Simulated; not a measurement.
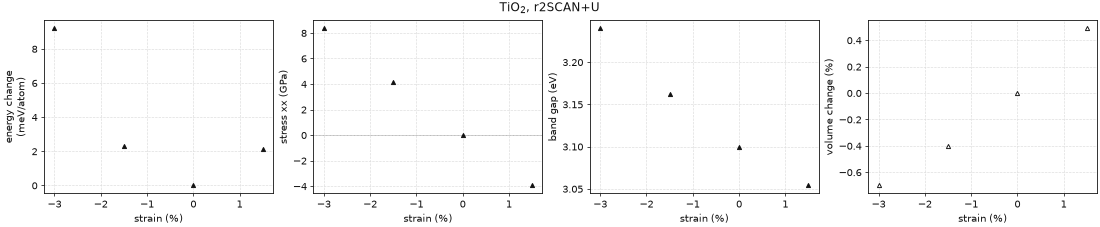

Plotted: energy change, stress xx, band gap and volume change against strain for TiO₂, space group I4_1/amd (No. 141).

Cell as given: a = 3.797 Å, b = 3.797 Å, c = 9.662 Å, α = 90.00°, β = 90.00°, γ = 90.00°; 12 atoms.

How it was computed, with an electronic-structure code: energy, stress and cell of a relaxed crystal along a series of strains, atoms and what the cell freedom names relaxed within the symmetry; stress is positive in compression; plane waves with PAW datasets, Γ-centred k mesh; energies extrapolated to zero smearing. Level: r2SCAN, no spin polarisation. Hubbard U_eff: Ti d 4 eV.

wave cutoff 500 eV; k mesh 6×6×4; occupations Gaussian; smearing width 0.02 eV; strain kind uniaxial along a; cell freedom lengths b and c free, angles held.

Question: Does the undistorted structure sit at the bottom of the curve?

Answer: Yes: the energy rises on both sides of the starting structure, which is therefore a minimum along this path.

Question: What does the stress xx do across the range?

Answer: It falls from 8.36 GPa at strain −3.0 % to −3.94 GPa at 1.5 %, and changes sign near 0.0 %.

Wall-clock times with 12 atoms in the input: r2SCAN+U single point, 79 s on one thread of Intel Xeon at 2.5 GHz (Skylake/Cascade Lake); r2SCAN+U cell relaxation (3 runs), 5 to 5.4 min each on one thread of Intel Xeon Platinum 8375C (Ice Lake). Each time covers all that its run computed. The hosts were shared with other jobs. The program was a development build.
